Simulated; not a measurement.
# TiSi₂: zone-centre modes as displacements

TiSi₂ (space group Cmcm, No. 63), with a = 3.515 Å, b = 13.347 Å and c = 3.556 Å. The arrows show how the atoms move in two of the vibrations at the zone centre; half a period later all arrows turn round. Modes computed with PBEsol by linear response (a plane-wave cutoff of 420 eV and 12 × 12 × 12 k-points), at the computed lattice constants.

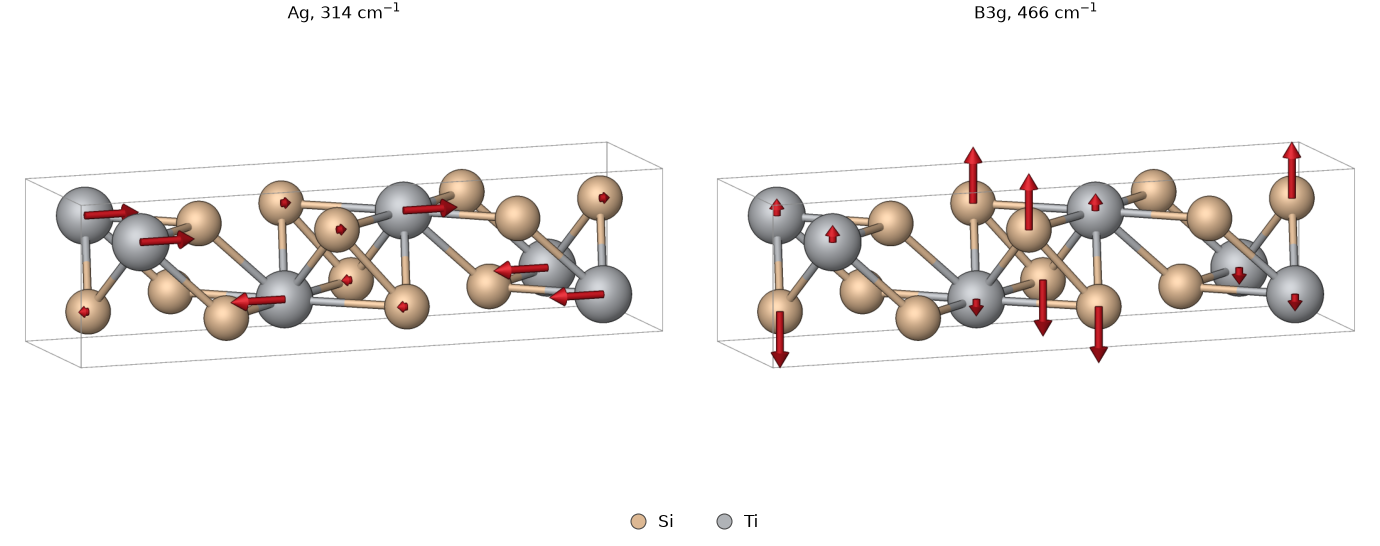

The Ag mode at 314 cm⁻¹: Ti has 98 % of the kinetic energy. The B3g mode at 466 cm⁻¹: Si has 86 % of the kinetic energy.

The run says nothing on whether this crystal structure is the stable one.

The run (DFPT phonons, PBEsol, TiSi2, 6 atoms, k-mesh 12×12×12, cutoff 420 eV) took 82 s on 8 threads of Arm Neoverse V2, shared host.
